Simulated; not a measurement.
# NbB2 (P6/mmm): exact exchange against the cheap answer (a further series), part 3 of 3

How far do hybrid functionals move NbB2 (P6/mmm) from its cheap description, and at what price?

unnamed code; DFT at several levels, plane waves, PAW. The steps go on from the part before.

## (4) ωPBEh

input.yaml reads:

```yaml
crystal:
  lattice:
    - [3.0742534971, 0.0, 0.0]
    - [-1.5371267486, 2.6623816262, 0.0]
    - [0.0, 0.0, 3.346493432]
  atoms:
    - { symbol: Nb, position: [0.0, 0.0, 0.0] }
    - { symbol: B, position: [0.3333333333, 0.6666666667, 0.5] }
    - { symbol: B, position: [0.6666666667, 0.3333333333, 0.5] }
basis:
  ecutwfc: 420
  ecutrho_ratio: 4
kpoints:
  mp_grid: { grid: [6, 6, 6] }
hamiltonian:
  xc: wpbeh
scf:
  occupations: { method: gaussian, width: 0.05 }
  n_extra_bands: 10
output:
  forces: true
  stress: true
  eigenvalues: true
  populations: true
  dos: { projected: true, de: 0.02 }
```

Launch:

```
dft run input.yaml --threads 4 --pin off --max-ram 8192MiB --backend cpu --events-out ev --progress --plain --runs-dir out
```

The log of the run:

```text
Warning: output.stress: scf.convergence.dr2_threshold = 1e-7 eV (the SCF's general default) is looser than the 3e-10 eV advised for a printed stress (1e-10 eV for each atom of the cell: 3). What an SCF threshold leaves in a stress goes as its square root, and in the free energy as the threshold itself, and one threshold admits the most on a small cell: of the crystals measured, under no hybrid functional and no lock of the moments, on runs that ended without the residual-converged pass, on stresses that held no estimate of that error, the worst erred by over 100 MPa in a component at 1e-7 eV an atom and by under 5 at 1e-10. Set scf.convergence.dr2_threshold to 3e-10 eV or tighter. The threshold is an SCF's pass mark: one that does not reach it within its budget of iterations ends unconverged, or closes short of it on a stop that the run arms, and scf.convergence.dr2_threshold's page says what that costs each kind of run
Warning: output.stress: scf.exx.energy_threshold = 1e-6 eV is looser than the 3e-8 eV advised for a stress under a hybrid functional (1e-8 eV for each atom of the cell: 3). Every SCF of the exchange loop can meet its threshold on dr2 while the loop round them stops early: no threshold on dr2 bounds what that leaves in the stress. Set scf.exx.energy_threshold to 3e-8 eV or tighter. The threshold is the loop's pass mark: a loop that does not reach it within its budget of cycles ends unconverged, and scf.exx.energy_threshold's page has the law
Warning: RAYON_NUM_THREADS=4 ignored (pool sized by the plan → 4); use --threads N
scf.n_extra_bands = 10 over 10 filled bands (N_el = 19.0): the run solves 20 bands
Engine: dft, x86_64-unknown-linux-gnu
Pseudopotentials: kind: paw
Pseudopotential: Nb, paw, valence charge 13, recommended cutoff 420 eV (normal), Nb.paw
Pseudopotential: B, paw, valence charge 3, recommended cutoff 420 eV (normal), B.paw
Functional definition: wPBEh
  parameter a = 0.25
  parameter omega = 0.11/bohr
  exchange = wpbe_x - a*pbe_x_sr(omega) + a*exact_x_sr(omega)
  correlation = pbe_c
Crystal: 3 atoms, lattice volume = 27.390 Å³
Basis set: ecut = 420 eV, 551 PW (Γ), exchange–correlation on 48×48×48 points (8 copies of the dense FFT grid, shifted against one another)
Bands: 20, of which v1, the nominal top of the filled ones, is band 10 counted from 1 (9 counted from 0)
Symmetry: 24 space group operations
Space group: P6/mmm (ITA 191), of the structure as read, at distance tolerance 3.0e-5 Å
k-points: 28 of 216
Non-local potential: Nb, projectors of the file, l = 0: 3, l = 1: 2, l = 2: 2, l = 3: 1
Non-local potential: B, projectors of the file, l = 0: 2, l = 1: 2, l = 2: 1
PAW form: soft (Blöchl's): semilocal exchange-correlation on the pseudo side does not see the compensation charge
PAW frozen core: Nb, regenerated for the run's functional, and the local potential with it (the file was generated under x = pbe(κ = 0.804, μ = 0.2195149727645171), c = pbe(β = 0.06672455060314922))
PAW frozen core: B, regenerated for the run's functional, and the local potential with it (the file was generated under x = pbe(κ = 0.804, μ = 0.2195149727645171), c = pbe(β = 0.06672455060314922))
PAW one-centre angular grid: Nb, 590 points (default); XC on 64 Gauss nodes
PAW one-centre angular grid: B, 110 points (default); XC on 64 Gauss nodes
Initial density: superposition of atomic densities (neutral atoms: chi_scale 0, normalization atom), corrected by the library's trained network
Initial wavefunctions: pseudopotential atomic-orbital guess
Functional: x = wpbeh, c = pbe(β = 0.06672455060314922), warm-up for x = wpbeh + 0.25 (exact − pbe) at short range (hse, ω = 0.20786987370883472 Å⁻¹), c = pbe(β = 0.06672455060314922); HSE06 as its authors and Libxc compose it (pw.x's `hse`: `xc: hse06`)
SCF iter   1: F=—  HF=-4864.996849 eV  |F-HF|=—  |Δ(HF+E_count)|=         —  Δρ=4.36e-3  dr2=3.04e-3  ethr=1.77e-3  ⟨swp⟩=7.7  Hψ=2474  notcnv=0
preconditioner: auto → none  [insulator: Δε(μ)=0.074 eV  Ē_g=14.314 eV  σ=0.050 eV  W_gap=0.53  n_scr=8 (ndim 8)  ℏωp=23.5 eV  f_vac=0.000  D(μ)=1.43/eV (n_scr^D=20)]
iter 2 solved again at ethr=1.58e-6 eV; its pass at ethr=1.60e-5 eV (dr2=3.00e-4 eV) is discarded
SCF iter   2: F=—  HF=-4864.996203 eV  |F-HF|=—  |Δ(HF+E_count)|=   6.45e-4  Δρ=1.70e-3  dr2=2.97e-4  ethr=1.58e-6  ⟨swp⟩=2.1  Hψ=1816  notcnv=0  defer=1
SCF iter   3: F=—  HF=-4864.996211 eV  |F-HF|=—  |Δ(HF+E_count)|=   7.57e-6  Δρ=3.39e-4  dr2=8.19e-6  ethr=1.56e-6  ⟨swp⟩=2.2  Hψ=836  notcnv=0  defer=1
SCF iter   4: F=—  HF=-4864.996215 eV  |F-HF|=—  |Δ(HF+E_count)|=   4.48e-6  Δρ=2.21e-5  dr2=8.87e-8  ethr=4.31e-8  ⟨swp⟩=2.7  Hψ=867  notcnv=0  defer=1
SCF iter   5: F=—  HF=-4864.996215 eV  |F-HF|=—  |Δ(HF+E_count)|=   5.37e-9  Δρ=8.05e-6  dr2=4.79e-9  ethr=4.67e-10  ⟨swp⟩=3.1  Hψ=1093  notcnv=0  defer=1
SCF iter   6: F=-4864.996215 eV  HF=-4864.996215 eV  |F-HF|=4.68e-10  |Δ(HF+E_count)|=  8.75e-10  Δρ=2.18e-6  dr2=6.42e-10  ethr=2.52e-11  ⟨swp⟩=3.0  Hψ=995  notcnv=0
SCF 1 converged in 6 iterations: F = -4864.996215 eV  dr2 = 6.42e-10
Initial density: handed on by an earlier stage of this run
Initial wavefunctions: those handed on with the density
Functional: x = wpbeh + 0.25 (exact − pbe) at short range (hse, ω = 0.20786987370883472 Å⁻¹), c = pbe(β = 0.06672455060314922); HSE06 as its authors and Libxc compose it (pw.x's `hse`: `xc: hse06`)
Exchange kernel: α = 0.2500, screened, ω = 0.2079 Å⁻¹, Wigner–Seitz truncation, v(0) = 1043.0203 eV·Å³, q-mesh 6×6×6, nearest image of the exchange supercell L = 18.45 Å, pair-density grid 12×12×15, without the augmentation charges, whose exchange is taken in its separable form by FFT convolution over the k-point mesh (sized by the pseudopotential files, 18×18×24 at the most), smooth part of the exact exchange by density-matrix convolution
Frozen-core exchange: fock
iter 1 solved again at ethr=1.50e-4 eV; its pass at ethr=1.00e-1 eV (dr2=2.84e-2 eV) is discarded
SCF iter   1: F=—  HF=-4867.428736 eV  |F-HF|=—  |Δ(HF+E_count)|=         —  Δρ=9.10e-3  dr2=2.93e-2  ethr=1.50e-4  ⟨swp⟩=3.7  Hψ=2322  notcnv=0
preconditioner: auto → none  [insulator: Δε(μ)=0.159 eV  Ē_g=16.045 eV  σ=0.050 eV  W_gap=0.58  n_scr=8 (ndim 8)  ℏωp=23.5 eV  f_vac=0.000  D(μ)=1.23/eV (n_scr^D=8)]
SCF iter   2: F=—  HF=-4867.422067 eV  |F-HF|=—  |Δ(HF+E_count)|=   6.67e-3  Δρ=3.55e-3  dr2=4.68e-3  ethr=1.50e-4  ⟨swp⟩=2.9  Hψ=1186  notcnv=0
SCF iter   3: F=—  HF=-4867.420489 eV  |F-HF|=—  |Δ(HF+E_count)|=   1.58e-3  Δρ=1.56e-3  dr2=5.17e-4  ethr=2.41e-5  ⟨swp⟩=2.1  Hψ=882  notcnv=0
SCF iter   4: F=—  HF=-4867.420290 eV  |F-HF|=—  |Δ(HF+E_count)|=   1.99e-4  Δρ=5.33e-4  dr2=4.86e-5  ethr=2.58e-6  ⟨swp⟩=2.4  Hψ=861  notcnv=0  defer=1
SCF iter   5: F=-4867.420273 eV  HF=-4867.420274 eV  |F-HF|=5.69e-7  |Δ(HF+E_count)|=   1.63e-5  Δρ=8.83e-5  dr2=1.20e-6  ethr=2.37e-7  ⟨swp⟩=2.9  Hψ=887  notcnv=0
SCF 2 stopped early in 5 iterations: F = -4867.420273 eV  dr2 = 1.20e-6
hybrid outer 1: dexx = +3.259e-3 eV, tail = 6.49e-6 eV
Exchange kernel: α = 0.2500, screened, ω = 0.2079 Å⁻¹, Wigner–Seitz truncation, v(0) = 1043.0203 eV·Å³, q-mesh 6×6×6, nearest image of the exchange supercell L = 18.45 Å, pair-density grid 12×12×15, without the augmentation charges, whose exchange is taken in its separable form by FFT convolution over the k-point mesh (sized by the pseudopotential files, 18×18×24 at the most), smooth part of the exact exchange by density-matrix convolution
Frozen-core exchange: fock
SCF iter   1: F=—  HF=-4867.420268 eV  |F-HF|=—  |Δ(HF+E_count)|=         —  Δρ=3.04e-5  dr2=1.12e-7  ethr=1.71e-7  ⟨swp⟩=5.3  Hψ=1666  notcnv=0
preconditioner: auto → none  [insulator: Δε(μ)=0.145 eV  Ē_g=16.016 eV  σ=0.050 eV  W_gap=0.58  n_scr=8 (ndim 8)  ℏωp=23.5 eV  f_vac=0.000  D(μ)=1.23/eV (n_scr^D=8)]
SCF iter   2: F=—  HF=-4867.420268 eV  |F-HF|=—  |Δ(HF+E_count)|=   3.26e-8  Δρ=1.42e-5  dr2=2.32e-8  ethr=5.70e-10  ⟨swp⟩=3.3  Hψ=1101  notcnv=0  defer=3
SCF iter   3: F=-4867.420268 eV  HF=-4867.420268 eV  |F-HF|=1.34e-9  |Δ(HF+E_count)|=  5.07e-10  Δρ=6.49e-6  dr2=3.75e-9  ethr=1.20e-10  ⟨swp⟩=3.0  Hψ=923  notcnv=0  defer=7
SCF 3 converged in 3 iterations: F = -4867.420268 eV  dr2 = 3.75e-9
  Residual-converged pass: ⟨swp⟩=3.0  Hψ=947  notcnv=0  max |occ|·‖R‖ = 2.4e-6 eV (tolerance 2.4e-6 eV)  dr2=3.74e-9  dr2_onsite=1.69e-10  max |Δocc| = 4.7e-14
hybrid outer 2: dexx = +5.659e-8 eV, tail = 9.05e-9 eV, Δε = 8.37e-4 eV (about 3.76e-5 eV left of the loop's levels)
hybrid SCF converged: 2 outer / 8 inner (+6 warm-up), last move |dexx| = 5.66e-8 eV, tail = 9.05e-9 eV
Stability not checked: this state was not tested for a lower state beside it, because the functional holds exact exchange (a hybrid, or Hartree-Fock), whose exchange loop this test does not read (fock_operator; see scf.lower_state_search)
Free energy (F): -4867.420269 eV
Frozen-core exchange: fock
Harris-Foulkes:  -4867.420269 eV  (|F-HF|=1.34e-9)
Internal energy: -4867.418734 eV  (E = F + TS)
E sigma→0 (E₀):  -4867.419501 eV
Entropy (-TS):   -0.001535 eV (-0.512 meV/atom)
Fermi energy:    18.794951 eV
--- Per-component energies (eV) ---
  E_band       = -47.406789
  E_kinetic    = 497.381629
  E_local      = -695.599641  (includes V_loc(G=0)·N_el)
  E_nonlocal   = 138.453917
  E_hartree    = 223.356092
  E_xc         = -195.861637
  E_vxc        = -234.274755  (∫ρ·V_xc dr)
  E_exx        = -47.406647  (= α·E_x^exact, valence–valence)
  E_paw        = -3230.424616  (= ΣΔE_a)
  E_vpaw       = -105.268094  (= ΣTr[D̂ρ^β])
  E_aug_tail   = 0.000007  (compensation charges beyond the density's cutoff)
  E_ewald      = -1556.919514
  E_core_change = -0.398323  (= ΣΔE_core)
  E_smearing   = -0.001535  (= −TS)
  E_closure    = 0.000001  (closes the sum)
  Σ components = -4867.420269   (vs F -4867.420269, Δ=-9.09e-13)
--- Forces (eV/Å), atoms counted from 1 ---
  atom   1  Nb     0.00000000    -0.00000000    -0.00000000
  atom   2  B      0.00000000     0.00000000    -0.00000000
  atom   3  B     -0.00000000    -0.00000000     0.00000000
  max |Σ_I F_I| component: 2.96e-16 eV/Å
--- Stress (GPa, compression-positive) ---
        1.511490       0.000000      -0.000000
        0.000000       1.511490      -0.000000
       -0.000000      -0.000000      -0.239883
  P = ⅓ Tr σ = 0.9277 GPa (9.277 kbar)
--- Band table (eV; the first three rows and the last of 28) ---
  k-point 0: bands = ["-41.0100", "-15.7936", "-15.2658", "-15.2658", "2.4445", "13.7815", "13.8328", "13.8328", "14.7864", "20.4917", "20.4917", "22.3681", "22.3681", "23.6884", "23.6884", "23.8793", "27.5549", "28.5903", "35.1170", "35.1170"]
  k-point 1: bands = ["-41.0043", "-15.8949", "-15.2582", "-15.2582", "2.9202", "12.1209", "14.1840", "14.1840", "16.2846", "19.1093", "19.1093", "21.3383", "21.3383", "23.8375", "25.7521", "25.7521", "27.4806", "29.7612", "36.3292", "36.5606"]
  k-point 2: bands = ["-40.9927", "-16.0924", "-15.2428", "-15.2428", "4.1001", "10.0093", "15.2174", "15.2174", "17.6404", "17.6404", "18.2262", "19.2053", "19.2053", "23.7515", "27.3459", "29.0370", "29.0370", "31.7713", "32.9303", "39.7377"]
  k-point 27: bands = ["-40.8604", "-15.9360", "-15.8571", "-15.8571", "7.1310", "7.1310", "11.5272", "13.7134", "13.7134", "21.4833", "24.1313", "24.1313", "24.5769", "24.5769", "25.1135", "29.0181", "29.0181", "30.4402", "35.7388", "35.7388"]
--- Löwdin populations: 3 sites ---
  site symbol       q [e]
     0     Nb     12.3411
     1      B      3.3068
     2      B      3.3068
  spilling = 0.002384 (of n_electrons = 19.000000)
```

Run time: 20 s. Hardware: 4 threads of AMD EPYC 7R43 (Zen 3), shared host; peak memory 1 GiB.

This gives: volume 9.130 Å³/atom, pressure 0.93 GPa, no gap.

Counts of states by energy window, in eV from the Fermi level:

```tsv
from	to	total	Nb 4d	B 2p
-7	-6	1.10	0.33	0.67
-6	-5	1.80	0.65	1.06
-5	-4	1.44	0.69	0.70
-4	-3	0.72	0.50	0.20
-3	-2	0.25	0.19	0.06
-2	-1	0.16	0.12	0.04
-1	0	0.65	0.50	0.13
0	1	1.07	0.76	0.24
1	2	1.35	1.00	0.27
2	3	1.27	0.93	0.26
3	4	1.75	1.23	0.35
4	5	0.92	0.49	0.25
5	6	0.85	0.34	0.31
```

Below -7 eV the file holds 2.1 more states, down to its end at -10 eV.

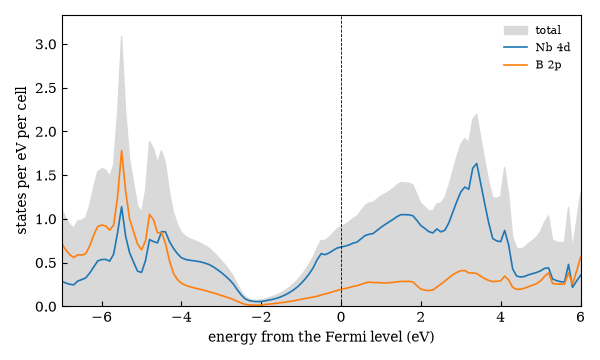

Total and projected density of states, in bins of 0.1 eV; the range shown is -7 to 6 eV.

The projection uses the shells of the potentials' files: it has no valence p orbitals on Nb, so such weight is missing from the shares.

## (5) All levels side by side

What follows sums up all 3 parts.

| level | exact exchange | gap on the mesh (eV) | change of gap (eV) | pressure (GPa) | wall time | CPU time |
| --- | --- | --- | --- | --- | --- | --- |
| PBE (earlier series) | 0.00 | metal | 0 | 5.5 | 2.7 s | 4 s |
| HSE06 form (fraction 0.2) | 0.20 | metal | 0 | 1.0 | 16 s | 51 s |
| PBE0 form (fraction 0.35) | 0.35 | metal | 0 | -2.4 | 22 s | 71 s |
| ωPBEh | 0.25 | metal | 0 | 0.9 | 20 s | 65 s |

Changes count from PBE. Times are on 4 threads of AMD EPYC 7R43 (Zen 3), shared host; the hybrid runs also made densities of states.

Every hybrid shown leaves the cell metallic on this mesh. The pressure spans -2.4 to 5.5 GPa, negative where a level wants a smaller cell on this coarse mesh, whose own error is in all of them. «metal» means no gap on the mesh; bands that overlap can still move apart without opening one. The median run with exact exchange took 16 times the CPU time of the cheap one. Gaps are over this coarse mesh alone, and total energies of different levels can't be compared. The program warned that the SCF threshold is loose for the stress of this hybrid run. For a metal under a hybrid functional this mesh is coarse.
